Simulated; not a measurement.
# How the atoms sit in La₂O₃

La₂O₃, trigonal, space group P3̄m1 (No. 164); a = 3.941 Å and c = 6.188 Å. The picture shows the structure after relaxing cell and atoms with PBE.

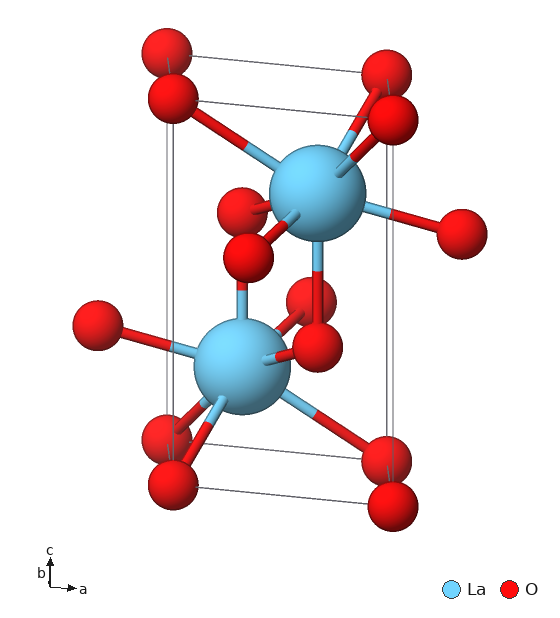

The frame is the conventional cell. Atoms beyond the cell are drawn where they complete the neighbours of those inside.

Around each La lie seven O, four at 2.37–2.46 Å and three at 2.74 Å. The bonds link all atoms into one three-dimensional net.

The conventional cell holds 1 formula unit in 83.2 Å³, which makes a density of 6.50 g/cm³.

Cost of the run (cell relaxation, PBE, La2O3, 5 atoms, k-mesh 6×6×4, cutoff 420 eV): 19 s of wall time on 4 threads of Arm Neoverse N1, shared host.
